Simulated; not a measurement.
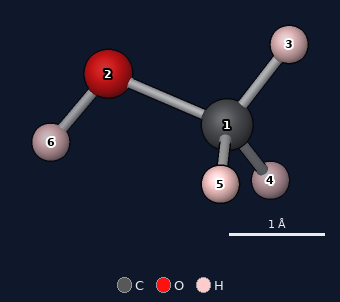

*The input geometry (ball-and-stick view, seen at a tilt; atoms are numbered from 1 in the order of the input).*

Bond lengths as drawn: C–H 1.09 to 1.10 Å, C–O 1.41 Å and H–O 0.96 Å.

## CH4O: geometry relaxation

- system: CH4O
- method: RKS PBE0-D4/def2-TZVP

Figures and captions count atoms from 1; the log counts them from 0 in places.

## What the program printed
```
Functional definition: PBE0
  name "PBE0"
  cite "Adamo & Barone, J. Chem. Phys. 110, 6158 (1999) doi:10.1063/1.478522"
  cite "Perdew, Burke & Ernzerhof, Phys. Rev. Lett. 77, 3865 (1996) doi:10.1103/PhysRevLett.77.3865"
  parent pbe
  parameter a = 0.25
  parameter kappa = 0.804
  parameter beta = 0.06672455060314922
  exchange = (1 - a)*pbe_x(kappa = kappa, mu = beta*pi^2/3) + a*exact_x
  correlation = pbe_c(beta = beta)
507 factors; their error is unknown
mean field evaluation 1: about -3142.3183 eV, gradient 4.8e1 eV
mean field evaluation 2: about -3139.4469 eV, gradient 6.3e1 eV
mean field evaluation 4: about -3146.6429 eV, gradient 2.2e0 eV
mean field evaluation 8: about -3146.6495 eV, gradient 2.8e-2 eV
mean field -3146.64948858 eV, -115.6372358298 hartree, gradient 1.8e-5 eV, S^2 0.000000; 0 other end points of the search recorded, 0 dependent functions left out
the calculation of the forces begins
reference -3146.64951094 eV, -115.6372366516 hartree; 9, 9 occupied and 77, 77 virtual orbitals, 507 factors
relax step   1: F+E_penalty+E_count = -3146.68304957 eV  Δ(F+E_penalty+E_count) = +0.000e0 eV  max|allowed force component| = 1.805e-1 eV/Å  Δτ_max = 0.0000 Å  (22 SCF iters, accepted)
these checks for a lower state are left out or cut short: starts, cluster_reference, orbital_swaps, neighbouring_geometries, increment
507 factors; their error is unknown
mean field evaluation 16: about -3146.6526 eV, gradient 2.6e-4 eV
mean field -3146.65006661 eV, -115.6372570720 hartree, gradient 1.3e-5 eV, S^2 0.000000; 0 other end points of the search recorded, 0 dependent functions left out
the calculation of the forces begins
reference -3146.65008899 eV, -115.6372578944 hartree; 9, 9 occupied and 77, 77 virtual orbitals, 507 factors
relax step   2: F+E_penalty+E_count = -3146.68363333 eV  Δ(F+E_penalty+E_count) = -5.838e-4 eV  max|allowed force component| = 7.943e-2 eV/Å  Δτ_max = 0.0027 Å  (29 SCF iters, accepted)
these checks for a lower state are left out or cut short: starts, cluster_reference, orbital_swaps, neighbouring_geometries, increment
507 factors; their error is unknown
mean field -3146.65021308 eV, -115.6372624546 hartree, gradient 1.3e-5 eV, S^2 0.000000; 0 other end points of the search recorded, 0 dependent functions left out
the calculation of the forces begins
reference -3146.65023548 eV, -115.6372632777 hartree; 9, 9 occupied and 77, 77 virtual orbitals, 507 factors
relax step   3: F+E_penalty+E_count = -3146.68378692 eV  Δ(F+E_penalty+E_count) = -1.536e-4 eV  max|allowed force component| = 5.923e-3 eV/Å  Δτ_max = 0.0038 Å  (29 SCF iters, accepted)
these checks for a lower state are left out or cut short: starts, cluster_reference, orbital_swaps, neighbouring_geometries, increment
507 factors; their error is unknown
mean field evaluation 32: about -3146.6502 eV, gradient 9.8e-5 eV
mean field -3146.65021979 eV, -115.6372627010 hartree, gradient 1.3e-5 eV, S^2 0.000000; 0 other end points of the search recorded, 0 dependent functions left out
the calculation of the forces begins
reference -3146.65024218 eV, -115.6372635241 hartree; 9, 9 occupied and 77, 77 virtual orbitals, 507 factors
relax step   4: F+E_penalty+E_count = -3146.68379338 eV  Δ(F+E_penalty+E_count) = -6.455e-6 eV  max|allowed force component| = 2.614e-3 eV/Å  Δτ_max = 0.0012 Å  (29 SCF iters, accepted)
```

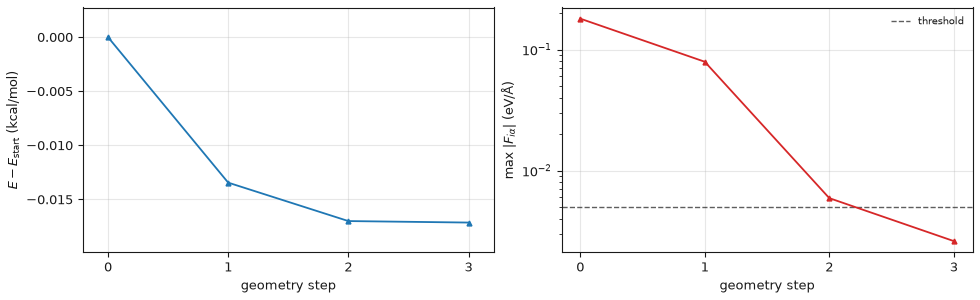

*Progress of the relaxation, step by step (the first geometry is step 0 here and step 1 in the log).*

After 3 geometry steps the energy has fallen by 0.02 kcal/mol. Largest force component: 0.18 eV/Å at the start, 0.0026 eV/Å at the end. The atom that moves furthest after the best rigid fit is H6 (0.007 Å). By element the largest moves are H 0.007 Å, O 0.006 Å, C 0.005 Å. (Atoms are counted from 1 in the order of the input.)

```
507 factors; their error is unknown
mean field -3146.65021979 eV, -115.6372627010 hartree, gradient 1.3e-5 eV, S^2 0.000000; 1 other end points of the search recorded, 0 dependent functions left out
the calculation of the forces begins
reference -3146.65024218 eV, -115.6372635241 hartree; 9, 9 occupied and 77, 77 virtual orbitals, 507 factors
Total energy: -3146.68381577 eV, -115.6384973307 hartree
Atom 0 at    -0.027528    -0.295823    -1.447997 Å, force    -0.000456    -0.001936    -0.001729 eV/Å
Atom 1 at     0.400556     0.808704    -0.685114 Å, force    -0.002614    -0.002173    -0.000395 eV/Å
Atom 2 at     0.587808    -1.146248    -1.152817 Å, force     0.001608     0.000105     0.000785 eV/Å
Atom 3 at     0.105796    -0.136980    -2.525424 Å, force    -0.000332     0.001690     0.001233 eV/Å
Atom 4 at    -1.077102    -0.553424    -1.258823 Å, force     0.000444     0.001082     0.000889 eV/Å
Atom 5 at    -0.133231     1.568928    -0.924281 Å, force     0.001349     0.001232    -0.000784 eV/Å
Dipole moment:    -0.259761     0.025143    -0.230916 e Å
```

## Trajectory as extended XYZ (Å, eV, eV/Å), 4 frames, from step=1 to step=4
```
6
Properties=species:S:1:pos:R:3:forces:R:3 step=1 energy=-3146.68305
C    -0.0281   -0.3000   -1.4507    0.0227   0.1805   0.0840
O     0.4018    0.8099   -0.6904    0.0028  -0.0578   0.0107
H     0.5880   -1.1475   -1.1501    0.0010  -0.0088  -0.0127
H     0.1072   -0.1368   -2.5258   -0.0088  -0.0390  -0.0407
H    -1.0776   -0.5524   -1.2587   -0.0113  -0.0203  -0.0112
H    -0.1349    1.5720   -0.9187   -0.0065  -0.0545  -0.0301
6
Properties=species:S:1:pos:R:3:forces:R:3 step=2 energy=-3146.68363
C    -0.0280   -0.2975   -1.4499    0.0216   0.0794   0.0528
O     0.4019    0.8094   -0.6879   -0.0046  -0.0359  -0.0064
H     0.5878   -1.1460   -1.1510    0.0002  -0.0115  -0.0087
H     0.1065   -0.1382   -2.5264   -0.0034  -0.0092  -0.0178
H    -1.0773   -0.5525   -1.2590   -0.0082  -0.0074  -0.0043
H    -0.1345    1.5699   -0.9203   -0.0057  -0.0153  -0.0155
6
Properties=species:S:1:pos:R:3:forces:R:3 step=3 energy=-3146.68379
C    -0.0273   -0.2959   -1.4481   -0.0014  -0.0049  -0.0052
O     0.4011    0.8087   -0.6858    0.0003   0.0055   0.0059
H     0.5878   -1.1464   -1.1525   -0.0016   0.0018  -0.0013
H     0.1060   -0.1371   -2.5255   -0.0002  -0.0015   0.0006
H    -1.0771   -0.5525   -1.2588    0.0005  -0.0029   0.0005
H    -0.1341    1.5683   -0.9237    0.0024   0.0019  -0.0005
6
Properties=species:S:1:pos:R:3:forces:R:3 step=4 energy=-3146.68379
C    -0.0275   -0.2958   -1.4480   -0.0005  -0.0019  -0.0017
O     0.4006    0.8087   -0.6851   -0.0026  -0.0022  -0.0004
H     0.5878   -1.1462   -1.1528    0.0016   0.0001   0.0008
H     0.1058   -0.1370   -2.5254   -0.0003   0.0017   0.0012
H    -1.0771   -0.5534   -1.2588    0.0004   0.0011   0.0009
H    -0.1332    1.5689   -0.9243    0.0013   0.0012  -0.0008
```

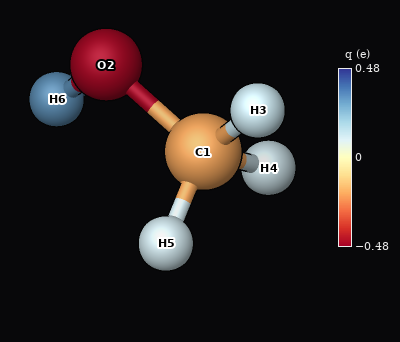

*Mulliken charges, as the colour of each atom (ball-and-stick view, seen at a tilt; atoms are numbered from 1 in the order of the input; Mulliken charges depend strongly on the basis).*

By element: C −0.19, O −0.46 and H +0.11 to +0.31 e.

This output came from the following input.

## The input
```yaml
crystal:
  periodic: [false, false, false]
  atoms:
    - {symbol: C, position_ang: [-0.028115, -0.300035, -1.450743]}
    - {symbol: O, position_ang: [0.401776, 0.809916, -0.690386]}
    - {symbol: H, position_ang: [0.588003, -1.147490, -1.150135]}
    - {symbol: H, position_ang: [0.107152, -0.136812, -2.525845]}
    - {symbol: H, position_ang: [-1.077613, -0.552431, -1.258652]}
    - {symbol: H, position_ang: [-0.134904, 1.572009, -0.918696]}
basis:
  gaussian: {orbitals: def2-TZVP}
hamiltonian: {xc: pbe0, dispersion: d4}
relax: {f_tol: 0.005, max_steps: 200}
```

Command:
```bash
dft run in.yaml --threads 4 --pin off --events-out ev --progress --plain --max-ram 9574MiB
```

## Results in brief

| quantity | value |
| --- | --- |
| outcome | converged |
| total energy | −3146.6838 eV |
| mean-field energy | −3146.6502 eV |
| dispersion energy | −0.0336 eV |
| SCF solution under orbital rotations | stable |
| largest force (length of the vector) at the end | 0.003 eV/Å |
| dipole moment | 1.67 D |
| hardware | 4 threads of Intel Xeon, 31 GiB of memory available, shared host |
| wall time | 1.2 s (CPU time 3.8 s) |
| peak memory | 0.51 GiB |
